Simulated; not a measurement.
# GaSbH4O: a spread of methods, bases and states

Aim: run GaSbH4O under a spread of inputs, and see what each costs and gives.

The runs use an electronic-structure code, Gaussian basis; the settings change from run to run.

## (1) The geometry

The geometry comes from an earlier relaxation with PBE0-D4/def2-TZVP; it is a stationary point, not always the lowest conformer. Sb takes a core potential in def2 sets; no spin-orbit term is included.

7 atoms, charge 0, spin multiplicity 1.

Atoms are counted from 1 here; the program's logs count them from 0.

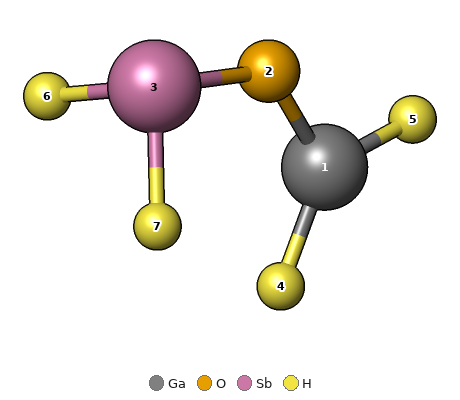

The geometry (gallium grey, oxygen amber, antimony pink, hydrogen yellow); atoms are numbered from 1 in the order of the file.

## (2) r2SCAN50/STO-3G

Options: charge +1, multiplicity 2, D4 dispersion.

in.yaml

```yaml
crystal:
  periodic: [false, false, false]
  atoms:
    - {symbol: Ga, position_ang: [-1.142604, 0.318390, -0.884159]}
    - {symbol: O, position_ang: [0.546224, 0.767475, -0.518390]}
    - {symbol: Sb, position_ang: [1.878076, -0.087267, 0.628878]}
    - {symbol: H, position_ang: [-1.667926, -1.013186, -0.251293]}
    - {symbol: H, position_ang: [-1.885983, 1.322167, -1.817659]}
    - {symbol: H, position_ang: [1.143554, 0.331420, 2.130419]}
    - {symbol: H, position_ang: [1.128647, -1.638999, 0.712204]}
basis:
  gaussian: {orbitals: STO-3G}
total_charge: 1
magnetization: {spin_polarized: true, initial_magnetization: 1}
hamiltonian: {xc: {name: r2SCAN50}, dispersion: d4}
```

Launch:

```sh
dft run in.yaml --threads 2 --pin off --events-out ev --progress --plain --max-ram 4352MiB
```

Standard output:

```text
Functional definition: r2SCAN50
  name "r2SCAN50"
  cite "Bursch, Neugebauer, Ehlert & Grimme, J. Chem. Phys. 156, 134105 (2022) doi:10.1063/5.0086040"
  cite "Furness, Kaplan, Ning, Perdew & Sun, J. Phys. Chem. Lett. 11, 8208 (2020) doi:10.1021/acs.jpclett.0c02405"
  cite "Furness, Kaplan, Ning, Perdew & Sun, J. Phys. Chem. Lett. 11, 9248 (2020) doi:10.1021/acs.jpclett.0c03077"
  parent r2scan
  parameter a = 0.5
  parameter k0 = 0.174
  parameter k1 = 0.065
  parameter a1 = 4.9479
  exchange = (1 - a)*r2scan_x(k0 = k0, k1 = k1, a1 = a1) + a*exact_x
  correlation = r2scan_c
586 factors; integrals over basis functions are off by at most 5.3e-5 eV
mean field evaluation 1: about -223602.6435 eV, gradient 2.7e2 eV
mean field evaluation 2: about -223662.5968 eV, gradient 1.0e2 eV
mean field evaluation 4: about -223828.0870 eV, gradient 5.2e1 eV
mean field evaluation 8: about -223962.3662 eV, gradient 8.6e1 eV
mean field evaluation 16: about -224018.4250 eV, gradient 7.1e-2 eV
mean field evaluation 32: about -224018.4300 eV, gradient 7.3e-6 eV
mean field -224018.42999785 eV, -8232.5254572753 hartree, gradient 7.3e-6 eV, S^2 0.757493; 6 other end points of the search recorded, 0 dependent functions left out
reference -224018.43000197 eV, -8232.5254574270 hartree; 47, 46 occupied and 7, 8 virtual orbitals, 586 factors
Total energy: -224018.47298286 eV, -8232.5270369453 hartree
```

Wall time 19 s (2 threads of Intel Xeon Platinum 8375C at 2.90GHz, shared host); peak memory 0.3 GiB.

⟨S²⟩ 0.757.

## (3) wPBEh/def2-TZVP

Options: a grid of angular degree 23, high accuracy.

in.yaml, as its differences from that of step 2:

```diff
@@ -11,5 +11,4 @@
 basis:
-  gaussian: {orbitals: STO-3G}
-total_charge: 1
-magnetization: {spin_polarized: true, initial_magnetization: 1}
-hamiltonian: {xc: {name: r2SCAN50}, dispersion: d4}
+  gaussian: {orbitals: def2-TZVP, final_grid: {core_spheres: 8, valence_spheres: 7, degree: 23}}
+hamiltonian: {xc: {name: wPBEh}}
+accuracy: high
```

The command is unchanged.

Standard output, cut to the lines that bear on the results:

```text
Functional definition: wPBEh
  name "wPBEh"
  cite "Heyd, Scuseria & Ernzerhof, J. Chem. Phys. 118, 8207 (2003) doi:10.1063/1.1564060"
  cite "Krukau, Vydrov, Izmaylov & Scuseria, J. Chem. Phys. 125, 224106 (2006) doi:10.1063/1.2404663"
  cite "Heyd & Scuseria, J. Chem. Phys. 120, 7274 (2004) doi:10.1063/1.1668634"
  cite "Ernzerhof & Perdew, J. Chem. Phys. 109, 3313 (1998) doi:10.1063/1.476928"
  cite "Perdew, Burke & Ernzerhof, Phys. Rev. Lett. 77, 3865 (1996) doi:10.1103/PhysRevLett.77.3865"
  parent pbe
[...]
2847 factors; integrals over basis functions are off by at most 4.3e-9 eV
116 factors; integrals over basis functions are off by at most 1.2e-9 eV
[...]
mean field -61020.03583826 eV, -2242.4449561904 hartree, gradient 4.0e-8 eV, S^2 0.000000; 0 other end points of the search recorded, 0 dependent functions left out
reference -61020.03584161 eV, -2242.4449563132 hartree; 33, 33 occupied and 120, 120 virtual orbitals, 2847 factors
Total energy: -61020.03584161 eV, -2242.4449563132 hartree
```

Wall time 6.5 s (2 threads of Intel Xeon Platinum 8375C at 2.90GHz, shared host); peak memory 0.72 GiB.

## (4) PBEsol/def2-SVPD

Options: charge +1, multiplicity 2.

in.yaml, as its differences from that of step 3:

```diff
@@ -11,4 +11,6 @@
 basis:
-  gaussian: {orbitals: def2-TZVP, final_grid: {core_spheres: 8, valence_spheres: 7, degree: 23}}
-hamiltonian: {xc: {name: wPBEh}}
-accuracy: high
+  gaussian: {orbitals: def2-SVPD}
+total_charge: 1
+magnetization: {spin_polarized: true, initial_magnetization: 1}
+hamiltonian: {xc: {name: PBEsol}}
+output: {forces: true}
```

Launched as before.

Standard output, cut to the lines that bear on the results:

```text
Functional definition: PBEsol
  name "PBEsol"
  cite "Perdew et al., Phys. Rev. Lett. 100, 136406 (2008) doi:10.1103/PhysRevLett.100.136406"
  cite "Perdew, Burke & Ernzerhof, Phys. Rev. Lett. 77, 3865 (1996) doi:10.1103/PhysRevLett.77.3865"
  parent pbesol
[...]
1220 factors; their error is unknown
[...]
mean field -60946.67997142 eV, -2239.7491778064 hartree, gradient 3.2e-6 eV, S^2 0.752125; 5 other end points of the search recorded, 0 dependent functions left out
[...]
reference -60946.68001588 eV, -2239.7491794401 hartree; 33, 32 occupied and 92, 93 virtual orbitals, 1220 factors
Total energy: -60946.68001588 eV, -2239.7491794401 hartree
Atom 0 at    -1.142604     0.318390    -0.884159 Å, force    -1.298300    -0.805110    -0.233065 eV/Å
Atom 1 at     0.546224     0.767475    -0.518390 Å, force     1.459493     0.775221     0.007903 eV/Å
Atom 2 at     1.878076    -0.087267     0.628878 Å, force    -1.030520    -0.335141     0.210881 eV/Å
Atom 3 at    -1.667926    -1.013186    -0.251293 Å, force     0.092592    -0.062370     0.047128 eV/Å
Atom 4 at    -1.885983     1.322167    -1.817659 Å, force     0.072615     0.292132    -0.032266 eV/Å
Atom 5 at     1.143554     0.331420     2.130419 Å, force     0.397067     0.505295     0.290724 eV/Å
Atom 6 at     1.128647    -1.638999     0.712204 Å, force     0.307054    -0.370026    -0.291305 eV/Å
Dipole moment:     0.171758    -0.192524     0.248023 e Å
```

Run time: 10 s. Hardware: 2 threads of Intel Xeon Platinum 8375C at 2.90GHz, shared host; peak memory 0.33 GiB.

Largest force 1.653 eV/Å, ⟨S²⟩ 0.752.

## (5) B3LYP/def2-TZVPP

This run has D3(BJ) with three-body dispersion, relativity set to scalar.

in.yaml, as its differences from that of step 4:

```diff
@@ -11,6 +11,4 @@
 basis:
-  gaussian: {orbitals: def2-SVPD}
-total_charge: 1
-magnetization: {spin_polarized: true, initial_magnetization: 1}
-hamiltonian: {xc: {name: PBEsol}}
+  gaussian: {orbitals: def2-TZVPP}
+hamiltonian: {xc: {name: B3LYP}, dispersion: d3bjatm, pseudopotentials: {relativity: scalar}}
 output: {forces: true}
```

The command is unchanged.

Standard output, cut to the lines that bear on the results:

```text
Functional definition: B3LYP
  name "B3LYP"
  cite "Stephens, Devlin, Chabalowski & Frisch, J. Phys. Chem. 98, 11623 (1994) doi:10.1021/j100096a001"
  cite "Becke, Phys. Rev. A 38, 3098 (1988) doi:10.1103/PhysRevA.38.3098"
  cite "Lee, Yang & Parr, Phys. Rev. B 37, 785 (1988) doi:10.1103/PhysRevB.37.785"
  cite "Vosko, Wilk & Nusair, Can. J. Phys. 58, 1200 (1980) doi:10.1139/p80-159"
[...]
1226 factors; their error is unknown
[...]
mean field -61444.33319937 eV, -2258.0375966118 hartree, gradient 1.7e-5 eV, S^2 0.000000; 0 other end points of the search recorded, 0 dependent functions left out
[...]
reference -61444.33347024 eV, -2258.0376065664 hartree; 33, 33 occupied and 152, 152 virtual orbitals, 1226 factors
Total energy: -61444.58963082 eV, -2258.0470202939 hartree
Relativity: scalar
Atom 0 at    -1.142604     0.318390    -0.884159 Å, force    -0.303806    -0.050249    -0.085058 eV/Å
Atom 1 at     0.546224     0.767475    -0.518390 Å, force    -0.174576     0.161514    -0.190138 eV/Å
Atom 2 at     1.878076    -0.087267     0.628878 Å, force     0.337992    -0.101248     0.141548 eV/Å
Atom 3 at    -1.667926    -1.013186    -0.251293 Å, force     0.085520     0.194833    -0.089674 eV/Å
Atom 4 at    -1.885983     1.322167    -1.817659 Å, force     0.118711    -0.148602     0.139766 eV/Å
Atom 5 at     1.143554     0.331420     2.130419 Å, force    -0.034075     0.019968     0.077697 eV/Å
Atom 6 at     1.128647    -1.638999     0.712204 Å, force    -0.029767    -0.076215     0.005860 eV/Å
Dipole moment:     0.001086    -0.136743     0.051717 e Å
```

It took 6.5 s on 2 threads of Intel Xeon Platinum 8375C at 2.90GHz, shared host; peak memory 0.48 GiB.

Largest force 0.380 eV/Å, dipole 0.70 D.

## (6) r2SCAN/def2-mTZVP

Options: a grid of angular degree 23.

in.yaml, as its differences from that of step 5:

```diff
@@ -11,4 +11,3 @@
 basis:
-  gaussian: {orbitals: def2-TZVPP}
-hamiltonian: {xc: {name: B3LYP}, dispersion: d3bjatm, pseudopotentials: {relativity: scalar}}
-output: {forces: true}
+  gaussian: {orbitals: def2-mTZVP, final_grid: {core_spheres: 8, valence_spheres: 7, degree: 23}}
+hamiltonian: {xc: {name: r2SCAN}}
```

The command is unchanged.

Standard output:

```text
Functional definition: r2SCAN
  name "r2SCAN"
  cite "Furness, Kaplan, Ning, Perdew & Sun, J. Phys. Chem. Lett. 11, 8208 (2020) doi:10.1021/acs.jpclett.0c02405"
  cite "Furness, Kaplan, Ning, Perdew & Sun, J. Phys. Chem. Lett. 11, 9248 (2020) doi:10.1021/acs.jpclett.0c03077"
  parent r2scan
  parameter k0 = 0.174
  parameter k1 = 0.065
  parameter a1 = 4.9479
  exchange = r2scan_x(k0 = k0, k1 = k1, a1 = a1)
  correlation = r2scan_c
1075 factors; their error is unknown
mean field evaluation 1: about -61021.6155 eV, gradient 7.1e1 eV
mean field evaluation 2: about -60908.9937 eV, gradient 1.9e2 eV
mean field evaluation 4: about -61029.1038 eV, gradient 2.3e1 eV
mean field evaluation 8: about -61029.7907 eV, gradient 1.8e-1 eV
mean field evaluation 16: about -61029.7648 eV, gradient 2.6e-4 eV
mean field -61029.76483349 eV, -2242.8024901703 hartree, gradient 6.6e-5 eV, S^2 0.000000; 0 other end points of the search recorded, 0 dependent functions left out
reference -61029.76484886 eV, -2242.8024907352 hartree; 33, 33 occupied and 75, 75 virtual orbitals, 1075 factors
Total energy: -61029.76484886 eV, -2242.8024907352 hartree
```

Wall time 1.2 s (2 threads of Intel Xeon Platinum 8375C at 2.90GHz, shared host).

## (7) B3LYP/def2-mTZVPP

Options: the search for lower states set to full.

in.yaml, as its differences from that of step 6:

```diff
@@ -11,3 +11,5 @@
 basis:
-  gaussian: {orbitals: def2-mTZVP, final_grid: {core_spheres: 8, valence_spheres: 7, degree: 23}}
-hamiltonian: {xc: {name: r2SCAN}}
+  gaussian: {orbitals: def2-mTZVPP}
+hamiltonian: {xc: {name: B3LYP}}
+scf: {lower_state_search: full}
+output: {forces: true}
```

Same command.

Standard output, cut to the lines that bear on the results:

```text
Functional definition: B3LYP
  name "B3LYP"
  cite "Stephens, Devlin, Chabalowski & Frisch, J. Phys. Chem. 98, 11623 (1994) doi:10.1021/j100096a001"
  cite "Becke, Phys. Rev. A 38, 3098 (1988) doi:10.1103/PhysRevA.38.3098"
  cite "Lee, Yang & Parr, Phys. Rev. B 37, 785 (1988) doi:10.1103/PhysRevB.37.785"
  cite "Vosko, Wilk & Nusair, Can. J. Phys. 58, 1200 (1980) doi:10.1139/p80-159"
[...]
1149 factors; integrals over basis functions are off by at most 8.5e-4 eV
[...]
mean field -61032.39126071 eV, -2242.8990095905 hartree, gradient 2.1e-5 eV, S^2 0.000000; 0 other end points of the search recorded, 0 dependent functions left out
[...]
reference -61032.39153423 eV, -2242.8990196423 hartree; 33, 33 occupied and 83, 83 virtual orbitals, 1149 factors
Total energy: -61032.39153423 eV, -2242.8990196423 hartree
Atom 0 at    -1.142604     0.318390    -0.884159 Å, force    -0.332395    -0.062122    -0.095225 eV/Å
Atom 1 at     0.546224     0.767475    -0.518390 Å, force    -0.269562     0.402776    -0.388883 eV/Å
Atom 2 at     1.878076    -0.087267     0.628878 Å, force     0.663310    -0.285484     0.388662 eV/Å
Atom 3 at    -1.667926    -1.013186    -0.251293 Å, force    -0.007911     0.007185    -0.009058 eV/Å
Atom 4 at    -1.885983     1.322167    -1.817659 Å, force     0.001330     0.001361    -0.002395 eV/Å
Atom 5 at     1.143554     0.331420     2.130419 Å, force    -0.030616     0.017427     0.088074 eV/Å
Atom 6 at     1.128647    -1.638999     0.712204 Å, force    -0.024156    -0.081142     0.018825 eV/Å
Dipole moment:    -0.043791    -0.159941     0.071536 e Å
```

It took 3.6 s on 2 threads of Intel Xeon Platinum 8375C at 2.90GHz, shared host; peak memory 0.34 GiB.

Largest force 0.820 eV/Å, dipole 0.87 D.

## (8) RPBE/def2-TZVPP

Set apart from the defaults: D3(BJ) dispersion.

in.yaml, as its differences from that of step 7:

```diff
@@ -11,5 +11,3 @@
 basis:
-  gaussian: {orbitals: def2-mTZVPP}
-hamiltonian: {xc: {name: B3LYP}}
-scf: {lower_state_search: full}
-output: {forces: true}
+  gaussian: {orbitals: def2-TZVPP}
+hamiltonian: {xc: {name: RPBE}, dispersion: d3bj}
```

The command is unchanged.

Standard output:

```text
Functional definition: RPBE
  name "RPBE"
  cite "Hammer, Hansen & Nørskov, Phys. Rev. B 59, 7413 (1999) doi:10.1103/PhysRevB.59.7413"
  cite "Perdew, Burke & Ernzerhof, Phys. Rev. Lett. 77, 3865 (1996) doi:10.1103/PhysRevLett.77.3865"
  parameter kappa = 0.804
  parameter beta = 0.06672455060314922
  exchange = rpbe_x(kappa = kappa, mu = beta*pi^2/3)
  correlation = pbe_c(beta = beta)
1138 factors; their error is unknown
mean field evaluation 1: about -61018.5399 eV, gradient 7.8e1 eV
mean field evaluation 2: about -60876.5852 eV, gradient 2.1e2 eV
mean field evaluation 4: about -61027.8450 eV, gradient 2.2e1 eV
mean field evaluation 8: about -61028.3510 eV, gradient 1.3e-1 eV
mean field evaluation 16: about -61028.3283 eV, gradient 1.0e-3 eV
mean field -61028.32829613 eV, -2242.7496983961 hartree, gradient 2.1e-5 eV, S^2 0.000000; 0 other end points of the search recorded, 0 dependent functions left out
reference -61028.32834162 eV, -2242.7497000679 hartree; 33, 33 occupied and 152, 152 virtual orbitals, 1138 factors
Total energy: -61029.27928824 eV, -2242.7846467116 hartree
```

It took 2 s on 2 threads of Intel Xeon Platinum 8375C at 2.90GHz, shared host.

## (9) SPW92/def2-TZVPD

in.yaml, as its differences from that of step 8:

```diff
@@ -11,3 +11,3 @@
 basis:
-  gaussian: {orbitals: def2-TZVPP}
-hamiltonian: {xc: {name: RPBE}, dispersion: d3bj}
+  gaussian: {orbitals: def2-TZVPD}
+hamiltonian: {xc: {name: SPW92}}
```

The command is unchanged.

Standard output:

```text
Functional definition: SPW92
  name "SPW92"
  cite "Dirac, Proc. Camb. Phil. Soc. 26, 376 (1930) doi:10.1017/S0305004100016108"
  cite "Slater, Phys. Rev. 81, 385 (1951) doi:10.1103/PhysRev.81.385"
  cite "Perdew & Wang, Phys. Rev. B 45, 13244 (1992) doi:10.1103/PhysRevB.45.13244"
  exchange = slater_x
  correlation = pw_c
1177 factors; their error is unknown
mean field evaluation 1: about -60911.0185 eV, gradient 8.1e1 eV
mean field evaluation 2: about -60767.2551 eV, gradient 2.1e2 eV
mean field evaluation 4: about -60920.6939 eV, gradient 2.2e1 eV
mean field evaluation 8: about -60921.1673 eV, gradient 1.4e-1 eV
mean field evaluation 16: about -60921.1376 eV, gradient 2.9e-4 eV
mean field -60921.13759384 eV, -2238.8105127433 hartree, gradient 4.0e-5 eV, S^2 0.000000; 0 other end points of the search recorded, 0 dependent functions left out
reference -60921.13764098 eV, -2238.8105144756 hartree; 33, 33 occupied and 153, 153 virtual orbitals, 1177 factors
Total energy: -60921.13764098 eV, -2238.8105144756 hartree
```

Wall time 1.5 s (2 threads of Intel Xeon Platinum 8375C at 2.90GHz, shared host).

## (10) SVWN5/def2-TZVPP

This run has density fitting with def2-universal-jkfit.

in.yaml, as its differences from that of step 9:

```diff
@@ -11,3 +11,4 @@
 basis:
-  gaussian: {orbitals: def2-TZVPD}
-hamiltonian: {xc: {name: SPW92}}
+  gaussian: {orbitals: def2-TZVPP, fitting: {mean_field: def2-universal-jkfit}}
+hamiltonian: {xc: {name: SVWN5}}
+output: {forces: true}
```

The command is unchanged.

Standard output, cut to the lines that bear on the results:

```text
Functional definition: SVWN5
  name "SVWN5"
  cite "Dirac, Proc. Camb. Phil. Soc. 26, 376 (1930) doi:10.1017/S0305004100016108"
  cite "Slater, Phys. Rev. 81, 385 (1951) doi:10.1103/PhysRev.81.385"
  cite "Vosko, Wilk & Nusair, Can. J. Phys. 58, 1200 (1980) doi:10.1139/p80-159"
[...]
633 factors; integrals over basis functions are off by at most 1.2e0 eV
[...]
mean field -60921.76470658 eV, -2238.8335587117 hartree, gradient 1.1e-5 eV, S^2 0.000000; 0 other end points of the search recorded, 0 dependent functions left out
[...]
reference -60921.76474945 eV, -2238.8335602868 hartree; 33, 33 occupied and 152, 152 virtual orbitals, 633 factors
Total energy: -60921.76474945 eV, -2238.8335602868 hartree
Atom 0 at    -1.142604     0.318390    -0.884159 Å, force     0.145134     0.006517     0.050051 eV/Å
Atom 1 at     0.546224     0.767475    -0.518390 Å, force    -0.333878     0.050149    -0.140781 eV/Å
Atom 2 at     1.878076    -0.087267     0.628878 Å, force     0.185185     0.032265    -0.093318 eV/Å
Atom 3 at    -1.667926    -1.013186    -0.251293 Å, force     0.077073     0.039826    -0.000166 eV/Å
Atom 4 at    -1.885983     1.322167    -1.817659 Å, force     0.094596    -0.027687     0.051020 eV/Å
Atom 5 at     1.143554     0.331420     2.130419 Å, force    -0.073090     0.002873     0.099262 eV/Å
Atom 6 at     1.128647    -1.638999     0.712204 Å, force    -0.095020    -0.103944     0.033932 eV/Å
Dipole moment:    -0.018116    -0.140231     0.071553 e Å
```

Run time: 1.5 s. Hardware: 2 threads of Intel Xeon Platinum 8375C at 2.90GHz, shared host.

Largest force 0.366 eV/Å, dipole 0.76 D.

## (11) All runs side by side

```
            level  charge  multiplicity  geometry  functions  energy (eV)   time
  r2SCAN50/STO-3G       1             2   relaxed         54  -224018.473   19 s
  wPBEh/def2-TZVP       0             1   relaxed        153   -61020.036  6.5 s
 PBEsol/def2-SVPD       1             2   relaxed        125   -60946.680   10 s
 B3LYP/def2-TZVPP       0             1   relaxed        185   -61444.590  6.5 s
r2SCAN/def2-mTZVP       0             1   relaxed        108   -61029.765  1.2 s
B3LYP/def2-mTZVPP       0             1   relaxed        116   -61032.392  3.6 s
  RPBE/def2-TZVPP       0             1   relaxed        185   -61029.279    2 s
 SPW92/def2-TZVPD       0             1   relaxed        186   -60921.138  1.5 s
 SVWN5/def2-TZVPP       0             1   relaxed        185   -60921.765  1.5 s
```

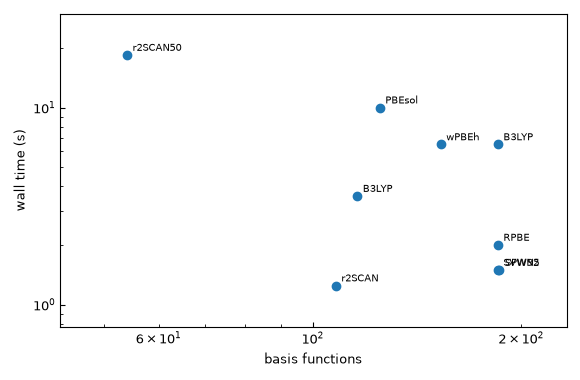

Wall time against the number of basis functions (shared host).

## (12) Results

| quantity | value |
| --- | --- |
| runs | 9 |
| quickest | r2SCAN/def2-mTZVP, 1.2 s |
| slowest | r2SCAN50/STO-3G, 19 s |
| spread of total energies, same state and geometry | 523.5 eV |
| dipole, same state and geometry | 0.70 to 0.87 D |

In words: r2SCAN50/STO-3G took 15 times as long as r2SCAN/def2-mTZVP. Total energies of the same state differ by 523 eV between levels (basis, cores and relativity included), so only differences within one level mean anything. Relativity, where set, shifts totals too. At the PBE0-D4/def2-TZVP geometry and in the same state, other levels leave forces up to 0.82 eV/Å (B3LYP/def2-mTZVPP). The dipole changes by 24 % between the lowest and highest value.
